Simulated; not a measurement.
# C2H5NSi: one molecule under many settings

How do the results and run time of C2H5NSi respond when the settings are drawn wide?

Program: an electronic-structure code, Gaussian basis. Level of theory: the settings change from run to run. These are calculated values, not measurements.

## (1) The molecule

The structure was relaxed beforehand with PBE0-D4 in a triple-zeta def2 set.

9 atoms, charge 0, spin multiplicity 1.

Atoms are counted from 1 here; the program's logs count them from 0.

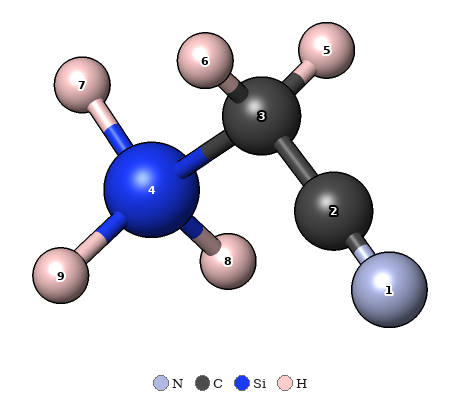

The structure; nitrogen light blue, carbon dark grey, silicon blue, hydrogen pink; atoms are numbered from 1 in the order of the file.

## (2) B97M-V/aug-cc-pVDZ

Set apart from the defaults: the search for lower states set to light.

File in.yaml:

```yaml
crystal:
  periodic: [false, false, false]
  atoms:
    - {symbol: N, position_ang: [2.689338, -0.416070, -0.144813]}
    - {symbol: C, position_ang: [1.651051, 0.061984, -0.277310]}
    - {symbol: C, position_ang: [0.327894, 0.622170, -0.417314]}
    - {symbol: Si, position_ang: [-0.988878, -0.467437, 0.414101]}
    - {symbol: H, position_ang: [0.086328, 0.730778, -1.478460]}
    - {symbol: H, position_ang: [0.303102, 1.619858, 0.030104]}
    - {symbol: H, position_ang: [-2.305470, 0.189493, 0.215803]}
    - {symbol: H, position_ang: [-0.986778, -1.806847, -0.220019]}
    - {symbol: H, position_ang: [-0.688088, -0.580127, 1.860808]}
basis:
  gaussian: {orbitals: aug-cc-pVDZ}
hamiltonian: {xc: {name: B97M-V}}
scf: {lower_state_search: light}
output: {forces: true}
```

Command:

```sh
$ dft run in.yaml --threads 2 --pin off --events-out ev --progress --plain --max-ram 4352MiB
```

Output:

```text
Functional definition: B97M-V
  name "B97M-V"
  cite "Mardirossian & Head-Gordon, J. Chem. Phys. 142, 074111 (2015) doi:10.1063/1.4907719"
  cite "Becke, J. Chem. Phys. 107, 8554 (1997) doi:10.1063/1.475007"
  cite "Vydrov & Van Voorhis, J. Chem. Phys. 133, 244103 (2010) doi:10.1063/1.3521275"
  # Of w^i u^j: cxij and so on, Table III.
  parameter cx00 = 1.000
  parameter cx01 = 1.308
  parameter cx02 = 1.901
  parameter cx10 = 0.416
  parameter cx11 = 3.070
  parameter css00 = 1.000
  parameter css02 = -1.855
  parameter css10 = -5.668
  parameter css32 = -20.497
  parameter css42 = -20.364
  parameter cos00 = 1.000
  parameter cos01 = 1.573
  parameter cos03 = -6.298
  parameter cos10 = 2.535
  parameter cos32 = -6.427
  parameter b = 6.0
  parameter c = 0.01
  gx(w, u) = cx00 + cx01*u + cx02*u^2 + (cx10 + cx11*u)*w
  gss(w, u) = css00 + css02*u^2 + css10*w + (css32*w^3 + css42*w^4)*u^2
  gos(w, u) = cos00 + cos01*u + cos03*u^3 + cos10*w + cos32*w^3*u^2
  exchange = spin_sum(e_x_unif_s*gx(b97_w, b97_u_x))
  correlation = spin_sum(e_c_pw_mod_same_spin*gss(b97_w, b97_u_same))
      + integral(e_c_pw_mod_opposite_spin*gos(b97_w_opposite, b97_u_opposite)) + vv10(b, c)
1339 factors; their error is unknown
mean field evaluation 1: about -11513.6479 eV, gradient 5.2e1 eV
mean field evaluation 2: about -11508.6608 eV, gradient 6.6e1 eV
mean field evaluation 4: about -11520.5177 eV, gradient 6.6e0 eV
mean field evaluation 8: about -11520.6299 eV, gradient 4.2e-2 eV
mean field evaluation 16: about -11520.5729 eV, gradient 5.6e-5 eV
mean field -11520.57289393 eV, -423.3732449273 hartree, gradient 5.6e-5 eV, S^2 0.000000; 0 other end points of the search recorded, 0 dependent functions left out
the calculation of the forces begins
reference -11520.57299516 eV, -423.3732486472 hartree; 19, 19 occupied and 122, 122 virtual orbitals, 1339 factors
Total energy: -11520.57299516 eV, -423.3732486472 hartree
Atom 0 at     2.689338    -0.416070    -0.144813 Å, force     1.261057    -0.592420     0.167941 eV/Å
Atom 1 at     1.651051     0.061984    -0.277310 Å, force    -1.195490     0.586084    -0.173625 eV/Å
Atom 2 at     0.327894     0.622170    -0.417314 Å, force     0.104717     0.029470    -0.032312 eV/Å
Atom 3 at    -0.988878    -0.467437     0.414101 Å, force    -0.047156    -0.023795     0.020644 eV/Å
Atom 4 at     0.086328     0.730778    -1.478460 Å, force    -0.012348     0.024394    -0.051651 eV/Å
Atom 5 at     0.303102     1.619858     0.030104 Å, force    -0.004069     0.058116     0.005391 eV/Å
Atom 6 at    -2.305470     0.189493     0.215803 Å, force    -0.139658     0.060528    -0.015591 eV/Å
Atom 7 at    -0.986778    -1.806847    -0.220019 Å, force     0.002043    -0.130343    -0.060687 eV/Å
Atom 8 at    -0.688088    -0.580127     1.860808 Å, force     0.030902    -0.012035     0.139891 eV/Å
Dipole moment:    -0.733348     0.347717    -0.099521 e Å
```

Run time: 7 s. Hardware: 2 threads of AMD EPYC 7B13, shared host.

Largest force 1.403 eV/Å, dipole 3.93 D.

## (3) PBEsol/cc-pVTZ-DK

Set apart from the defaults: multiplicity 3, restricted open-shell orbitals, atoms shaken by 0.03 Å, D3(BJ) dispersion.

File in.yaml:

```yaml
crystal:
  periodic: [false, false, false]
  atoms:
    - {symbol: N, position_ang: [2.705446, -0.374933, -0.150044]}
    - {symbol: C, position_ang: [1.639398, 0.043271, -0.290307]}
    - {symbol: C, position_ang: [0.354424, 0.644998, -0.420265]}
    - {symbol: Si, position_ang: [-0.967931, -0.409603, 0.432768]}
    - {symbol: H, position_ang: [0.064962, 0.749877, -1.464671]}
    - {symbol: H, position_ang: [0.289558, 1.638026, 0.042246]}
    - {symbol: H, position_ang: [-2.300971, 0.222237, 0.192022]}
    - {symbol: H, position_ang: [-0.946930, -1.855226, -0.151616]}
    - {symbol: H, position_ang: [-0.739245, -0.623839, 1.865035]}
basis:
  gaussian: {orbitals: cc-pVTZ-DK}
magnetization: {spin_polarized: false, initial_magnetization: 2}
hamiltonian: {xc: {name: PBEsol}, dispersion: d3bj}
```

Launched as before.

Output:

```text
Functional definition: PBEsol
  name "PBEsol"
  cite "Perdew et al., Phys. Rev. Lett. 100, 136406 (2008) doi:10.1103/PhysRevLett.100.136406"
  cite "Perdew, Burke & Ernzerhof, Phys. Rev. Lett. 77, 3865 (1996) doi:10.1103/PhysRevLett.77.3865"
  parent pbesol
  exchange = pbesol_x
  correlation = pbesol_c
1077 factors; their error is unknown
mean field evaluation 1: about -11477.2400 eV, gradient 7.7e1 eV
mean field evaluation 2: about -11118.4489 eV, gradient 2.2e2 eV
mean field evaluation 4: about -11477.1816 eV, gradient 7.1e1 eV
mean field evaluation 8: about -11495.9516 eV, gradient 1.2e1 eV
mean field evaluation 16: about -11496.9782 eV, gradient 2.2e0 eV
mean field evaluation 32: about -11496.9856 eV, gradient 1.1e-3 eV
mean field evaluation 64: about -11496.9555 eV, gradient 1.8e-1 eV
mean field evaluation 96: about -11495.5471 eV, gradient 9.6e-1 eV
mean field evaluation 128: about -11437.0837 eV, gradient 8.1e1 eV
mean field evaluation 160: about -11493.7700 eV, gradient 1.1e1 eV
mean field -11496.98564344 eV, -422.5064294596 hartree, gradient 2.7e-6 eV, S^2 2.000000; 11 other end points of the search recorded, 0 dependent functions left out
reference -11496.98568140 eV, -422.5064308546 hartree; 20, 18 occupied and 174, 176 virtual orbitals, 1077 factors
Total energy: -11497.05524361 eV, -422.5089872186 hartree
Relativity: scalar
```

It took 23 s on 2 threads of AMD EPYC 7B13, shared host; peak memory 0.58 GiB.

## (4) wPBEh/def2-SVPD

Set apart from the defaults: a grid of angular degree 11.

File in.yaml:

```yaml
crystal:
  periodic: [false, false, false]
  atoms:
    - {symbol: N, position_ang: [2.689338, -0.416070, -0.144813]}
    - {symbol: C, position_ang: [1.651051, 0.061984, -0.277310]}
    - {symbol: C, position_ang: [0.327894, 0.622170, -0.417314]}
    - {symbol: Si, position_ang: [-0.988878, -0.467437, 0.414101]}
    - {symbol: H, position_ang: [0.086328, 0.730778, -1.478460]}
    - {symbol: H, position_ang: [0.303102, 1.619858, 0.030104]}
    - {symbol: H, position_ang: [-2.305470, 0.189493, 0.215803]}
    - {symbol: H, position_ang: [-0.986778, -1.806847, -0.220019]}
    - {symbol: H, position_ang: [-0.688088, -0.580127, 1.860808]}
basis:
  gaussian: {orbitals: def2-SVPD, final_grid: {core_spheres: 5, valence_spheres: 4, degree: 11}}
hamiltonian: {xc: {name: wPBEh}}
output: {forces: true}
```

The command is unchanged.

Output:

```text
Functional definition: wPBEh
  name "wPBEh"
  cite "Heyd, Scuseria & Ernzerhof, J. Chem. Phys. 118, 8207 (2003) doi:10.1063/1.1564060"
  cite "Krukau, Vydrov, Izmaylov & Scuseria, J. Chem. Phys. 125, 224106 (2006) doi:10.1063/1.2404663"
  cite "Heyd & Scuseria, J. Chem. Phys. 120, 7274 (2004) doi:10.1063/1.1668634"
  cite "Ernzerhof & Perdew, J. Chem. Phys. 109, 3313 (1998) doi:10.1063/1.476928"
  cite "Perdew, Burke & Ernzerhof, Phys. Rev. Lett. 77, 3865 (1996) doi:10.1103/PhysRevLett.77.3865"
  parent pbe
  parameter a = 0.25
  parameter omega = 0.11/bohr
  exchange = wpbe_x - a*pbe_x_sr(omega) + a*exact_x_sr(omega)
  correlation = pbe_c
1078 factors; their error is unknown
146 factors; integrals over basis functions are off by at most 3.9e-7 eV
mean field evaluation 1: about -11505.8250 eV, gradient 4.4e1 eV
mean field evaluation 2: about -11501.1869 eV, gradient 6.2e1 eV
mean field evaluation 4: about -11510.3703 eV, gradient 2.6e0 eV
mean field evaluation 8: about -11510.3884 eV, gradient 7.5e-2 eV
mean field evaluation 16: about -11510.4463 eV, gradient 9.9e-6 eV
mean field -11510.44631515 eV, -423.0011000210 hartree, gradient 1.2e-5 eV, S^2 0.000000; 0 other end points of the search recorded, 0 dependent functions left out
the calculation of the forces begins
reference -11510.44633736 eV, -423.0011008373 hartree; 19, 19 occupied and 105, 105 virtual orbitals, 1078 factors
Total energy: -11510.44633736 eV, -423.0011008373 hartree
Atom 0 at     2.689338    -0.416070    -0.144813 Å, force     0.872863    -0.330526     0.069407 eV/Å
Atom 1 at     1.651051     0.061984    -0.277310 Å, force    -0.587755     0.207673    -0.037953 eV/Å
Atom 2 at     0.327894     0.622170    -0.417314 Å, force    -0.000486     0.195415    -0.115039 eV/Å
Atom 3 at    -0.988878    -0.467437     0.414101 Å, force    -0.080536     0.004419     0.008945 eV/Å
Atom 4 at     0.086328     0.730778    -1.478460 Å, force    -0.080629    -0.127866    -0.197920 eV/Å
Atom 5 at     0.303102     1.619858     0.030104 Å, force    -0.020749     0.117672     0.218477 eV/Å
Atom 6 at    -2.305470     0.189493     0.215803 Å, force    -0.118995     0.061982    -0.019412 eV/Å
Atom 7 at    -0.986778    -1.806847    -0.220019 Å, force    -0.005532    -0.120426    -0.058301 eV/Å
Atom 8 at    -0.688088    -0.580127     1.860808 Å, force     0.021819    -0.008345     0.131796 eV/Å
Dipole moment:    -0.761865     0.333421    -0.086997 e Å
```

Run time: 1.4 s. Hardware: 2 threads of AMD EPYC 7B13, shared host.

Largest force 0.936 eV/Å, dipole 4.02 D.

## (5) HSE06/ANO-RCC-VTZP

Set apart from the defaults: coordinates scaled by 0.92, D4 dispersion.

File in.yaml:

```yaml
crystal:
  periodic: [false, false, false]
  atoms:
    - {symbol: N, position_ang: [2.474191, -0.382785, -0.133228]}
    - {symbol: C, position_ang: [1.518967, 0.057025, -0.255125]}
    - {symbol: C, position_ang: [0.301662, 0.572397, -0.383929]}
    - {symbol: Si, position_ang: [-0.909768, -0.430042, 0.380973]}
    - {symbol: H, position_ang: [0.079422, 0.672316, -1.360183]}
    - {symbol: H, position_ang: [0.278854, 1.490269, 0.027696]}
    - {symbol: H, position_ang: [-2.121032, 0.174333, 0.198539]}
    - {symbol: H, position_ang: [-0.907836, -1.662299, -0.202417]}
    - {symbol: H, position_ang: [-0.633041, -0.533717, 1.711943]}
basis:
  gaussian: {orbitals: ANO-RCC-VTZP}
hamiltonian: {xc: {name: HSE06}, dispersion: d4}
```

Same command.

Output:

```text
Functional definition: HSE06
  name "HSE06"
  cite "Heyd, Scuseria & Ernzerhof, J. Chem. Phys. 118, 8207 (2003) doi:10.1063/1.1564060"
  cite "Krukau, Vydrov, Izmaylov & Scuseria, J. Chem. Phys. 125, 224106 (2006) doi:10.1063/1.2404663"
  cite "Heyd & Scuseria, J. Chem. Phys. 120, 7274 (2004) doi:10.1063/1.1668634"
  cite "Ernzerhof & Perdew, J. Chem. Phys. 109, 3313 (1998) doi:10.1063/1.476928"
  cite "Perdew, Burke & Ernzerhof, Phys. Rev. Lett. 77, 3865 (1996) doi:10.1103/PhysRevLett.77.3865"
  parent pbe
  parameter a = 0.25
  parameter omega = 0.11/bohr
  # The whole range is PBE's own exchange, as in plane waves. The composition of these papers is wPBEh.
  exchange = pbe_x - a*pbe_x_sr(omega) + a*exact_x_sr(omega)
  correlation = pbe_c
1325 factors; their error is unknown
110 factors; integrals over basis functions are off by at most 1.1e-6 eV
mean field evaluation 1: about -11525.0049 eV, gradient 6.0e1 eV
mean field evaluation 2: about -11524.1256 eV, gradient 6.0e1 eV
mean field evaluation 4: about -11532.2202 eV, gradient 6.3e0 eV
mean field evaluation 8: about -11532.3012 eV, gradient 3.5e-2 eV
mean field evaluation 16: about -11532.3700 eV, gradient 1.3e-5 eV
mean field -11532.36996911 eV, -423.8067794435 hartree, gradient 1.3e-5 eV, S^2 0.000000; 0 other end points of the search recorded, 0 dependent functions left out
reference -11532.37001540 eV, -423.8067811450 hartree; 19, 19 occupied and 175, 175 virtual orbitals, 1325 factors
Total energy: -11532.50243796 eV, -423.8116475842 hartree
Relativity: scalar
```

Run time: 4.8 s. Hardware: 2 threads of AMD EPYC 7B13, shared host.

## (6) rPW86-PBE/6-31++G**

This run has multiplicity 3, D3(BJ) dispersion.

File in.yaml:

```yaml
crystal:
  periodic: [false, false, false]
  atoms:
    - {symbol: N, position_ang: [2.689338, -0.416070, -0.144813]}
    - {symbol: C, position_ang: [1.651051, 0.061984, -0.277310]}
    - {symbol: C, position_ang: [0.327894, 0.622170, -0.417314]}
    - {symbol: Si, position_ang: [-0.988878, -0.467437, 0.414101]}
    - {symbol: H, position_ang: [0.086328, 0.730778, -1.478460]}
    - {symbol: H, position_ang: [0.303102, 1.619858, 0.030104]}
    - {symbol: H, position_ang: [-2.305470, 0.189493, 0.215803]}
    - {symbol: H, position_ang: [-0.986778, -1.806847, -0.220019]}
    - {symbol: H, position_ang: [-0.688088, -0.580127, 1.860808]}
basis:
  gaussian: {orbitals: "6-31++G**"}
magnetization: {spin_polarized: true, initial_magnetization: 2}
hamiltonian: {xc: {name: rPW86-PBE}, dispersion: d3bj}
output: {forces: true}
```

The command is unchanged.

Output:

```text
Functional definition: rPW86-PBE
  name "rPW86-PBE"
  cite "Murray, Lee & Langreth, J. Chem. Theory Comput. 5, 2754 (2009) doi:10.1021/ct900365q"
  cite "Perdew, Burke & Ernzerhof, Phys. Rev. Lett. 77, 3865 (1996) doi:10.1103/PhysRevLett.77.3865"
  parent pbe
  exchange = rpw86_x
  correlation = pbe_c
1123 factors; their error is unknown
mean field evaluation 1: about -11508.6314 eV, gradient 5.8e1 eV
mean field evaluation 2: about -11142.1948 eV, gradient 1.7e2 eV
mean field evaluation 4: about -11511.0770 eV, gradient 5.5e1 eV
mean field evaluation 8: about -11531.8334 eV, gradient 7.5e-1 eV
mean field evaluation 16: about -11531.7843 eV, gradient 1.0e-1 eV
mean field evaluation 32: about -11532.0572 eV, gradient 3.4e-5 eV
mean field evaluation 64: about -11529.0675 eV, gradient 1.0e1 eV
mean field evaluation 96: about -11530.0431 eV, gradient 4.1e0 eV
mean field evaluation 128: about -11531.7810 eV, gradient 1.4e-2 eV
mean field -11532.05721604 eV, -423.7952859802 hartree, gradient 3.4e-7 eV, S^2 2.003750; 8 other end points of the search recorded, 0 dependent functions left out
the calculation of the forces begins
reference -11532.05737918 eV, -423.7952919756 hartree; 20, 18 occupied and 90, 92 virtual orbitals, 1123 factors
Total energy: -11532.23758568 eV, -423.8019144423 hartree
Atom 0 at     2.689338    -0.416070    -0.144813 Å, force    13.199599    -6.258413     1.791108 eV/Å
Atom 1 at     1.651051     0.061984    -0.277310 Å, force   -14.011819     6.717245    -1.944644 eV/Å
Atom 2 at     0.327894     0.622170    -0.417314 Å, force     2.901846    -0.011618    -0.409900 eV/Å
Atom 3 at    -0.988878    -0.467437     0.414101 Å, force    -0.996434    -0.772947     0.598682 eV/Å
Atom 4 at     0.086328     0.730778    -1.478460 Å, force    -0.404729    -0.152074    -0.459990 eV/Å
Atom 5 at     0.303102     1.619858     0.030104 Å, force    -0.276723     0.371362     0.428418 eV/Å
Atom 6 at    -2.305470     0.189493     0.215803 Å, force    -0.634775     0.170323    -0.009332 eV/Å
Atom 7 at    -0.986778    -1.806847    -0.220019 Å, force     0.095760    -0.096436    -0.106579 eV/Å
Atom 8 at    -0.688088    -0.580127     1.860808 Å, force     0.127276     0.032557     0.112235 eV/Å
Dipole moment:    -0.402577     0.290338    -0.113192 e Å
```

Wall time 37 s (2 threads of AMD EPYC 7B13, shared host).

Largest force 15.660 eV/Å, dipole 2.45 D, ⟨S²⟩ 2.004.

## (7) B97/def2-TZVP

This run has density fitting with def2-universal-jkfit.

Changes to in.yaml since step 6:

```diff
@@ -13,5 +13,3 @@
 basis:
-  gaussian: {orbitals: "6-31++G**"}
-magnetization: {spin_polarized: true, initial_magnetization: 2}
-hamiltonian: {xc: {name: rPW86-PBE}, dispersion: d3bj}
-output: {forces: true}
+  gaussian: {orbitals: def2-TZVP, fitting: {mean_field: def2-universal-jkfit}}
+hamiltonian: {xc: {name: B97}}
```

The command is unchanged.

Output:

```text
Functional definition: B97
  name "B97"
  cite "Becke, J. Chem. Phys. 107, 8554 (1997) doi:10.1063/1.475007"
  parameter cx = 0.1943
  parameter cx0 = 0.8094
  parameter cx1 = 0.5073
  parameter cx2 = 0.7481
  parameter css0 = 0.1737
  parameter css1 = 2.3487
  parameter css2 = -2.4868
  parameter cos0 = 0.9454
  parameter cos1 = 0.7471
  parameter cos2 = -4.5961
  exchange = spin_sum(e_x_unif_s*poly(b97_u_x, cx0, cx1, cx2)) + cx*exact_x
  correlation = spin_sum(e_c_pw_same_spin*poly(b97_u_same, css0, css1, css2))
      + integral(e_c_pw_opposite_spin*poly(b97_u_opposite, cos0, cos1, cos2))
445 factors; integrals over basis functions are off by at most 6.1e-1 eV
mean field evaluation 1: about -11515.8106 eV, gradient 5.3e1 eV
mean field evaluation 2: about -11511.5098 eV, gradient 6.6e1 eV
mean field evaluation 4: about -11521.8316 eV, gradient 3.8e0 eV
mean field evaluation 8: about -11521.8682 eV, gradient 6.3e-2 eV
mean field -11521.86821679 eV, -423.4208471642 hartree, gradient 1.9e-5 eV, S^2 0.000000; 0 other end points of the search recorded, 0 dependent functions left out
reference -11521.86824321 eV, -423.4208481351 hartree; 19, 19 occupied and 141, 141 virtual orbitals, 445 factors
Total energy: -11521.86824321 eV, -423.4208481351 hartree
```

It took 2.8 s on 2 threads of AMD EPYC 7B13, shared host.

## (8) CAM-B3LYP/6-31G*

This run has unrestricted orbitals, D4 dispersion.

Changes to in.yaml since step 7:

```diff
@@ -13,3 +13,5 @@
 basis:
-  gaussian: {orbitals: def2-TZVP, fitting: {mean_field: def2-universal-jkfit}}
-hamiltonian: {xc: {name: B97}}
+  gaussian: {orbitals: "6-31G*"}
+magnetization: {spin_polarized: true, initial_magnetization: 0}
+hamiltonian: {xc: {name: CAM-B3LYP}, dispersion: d4}
+output: {forces: true}
```

Launched as before.

Output:

```text
Functional definition: CAM-B3LYP
  name "CAM-B3LYP"
  cite "Yanai, Tew & Handy, Chem. Phys. Lett. 393, 51 (2004) doi:10.1016/j.cplett.2004.06.011"
  cite "Iikura, Tsuneda, Yanai & Hirao, J. Chem. Phys. 115, 3540 (2001) doi:10.1063/1.1383587"
  cite "Becke, Phys. Rev. A 38, 3098 (1988) doi:10.1103/PhysRevA.38.3098"
  cite "Lee, Yang & Parr, Phys. Rev. B 37, 785 (1988) doi:10.1103/PhysRevB.37.785"
  cite "Vosko, Wilk & Nusair, Can. J. Phys. 58, 1200 (1980) doi:10.1139/p80-159"
  parameter alpha = 0.19
  parameter beta = 0.46
  parameter omega = 0.33/bohr
  parameter ac = 0.81
  # Exact exchange under (alpha + beta erf(omega r))/r, Becke's under what is left of 1/r.
  exchange = (1 - alpha - beta)*b88_x + beta*b88_x_sr(omega) + alpha*exact_x + beta*exact_x_lr(omega)
  correlation = (1 - ac)*vwn5_c + ac*lyp_c
751 factors; integrals over basis functions are off by at most 7.4e-4 eV
256 factors; integrals over basis functions are off by at most 1.5e-5 eV
mean field evaluation 1: about -11515.9923 eV, gradient 3.0e1 eV
mean field evaluation 2: about -11513.2917 eV, gradient 4.0e1 eV
mean field evaluation 4: about -11519.8769 eV, gradient 1.3e0 eV
mean field evaluation 8: about -11520.0687 eV, gradient 2.5e-2 eV
mean field -11520.06866305 eV, -423.3547147841 hartree, gradient 4.9e-5 eV, S^2 0.000000; 0 other end points of the search recorded, 0 dependent functions left out
the calculation of the forces begins
reference -11520.06877045 eV, -423.3547187310 hartree; 19, 19 occupied and 55, 55 virtual orbitals, 751 factors
Total energy: -11520.20634667 eV, -423.3597745637 hartree
Atom 0 at     2.689338    -0.416070    -0.144813 Å, force     0.602656    -0.277307     0.076877 eV/Å
Atom 1 at     1.651051     0.061984    -0.277310 Å, force    -0.254814     0.132030    -0.041245 eV/Å
Atom 2 at     0.327894     0.622170    -0.417314 Å, force    -0.266215     0.111721    -0.027466 eV/Å
Atom 3 at    -0.988878    -0.467437     0.414101 Å, force    -0.060022    -0.041728     0.033040 eV/Å
Atom 4 at     0.086328     0.730778    -1.478460 Å, force    -0.007898     0.034044    -0.038902 eV/Å
Atom 5 at     0.303102     1.619858     0.030104 Å, force    -0.003623     0.051331    -0.009753 eV/Å
Atom 6 at    -2.305470     0.189493     0.215803 Å, force     0.021300    -0.033182     0.016551 eV/Å
Atom 7 at    -0.986778    -1.806847    -0.220019 Å, force    -0.010936     0.031199     0.028835 eV/Å
Atom 8 at    -0.688088    -0.580127     1.860808 Å, force    -0.020448    -0.008108    -0.037938 eV/Å
Dipole moment:    -0.731306     0.325250    -0.086572 e Å
```

Wall time 2.1 s (2 threads of AMD EPYC 7B13, shared host).

Largest force 0.668 eV/Å, dipole 3.87 D, ⟨S²⟩ 0.000.

[end of part 1 of 2]
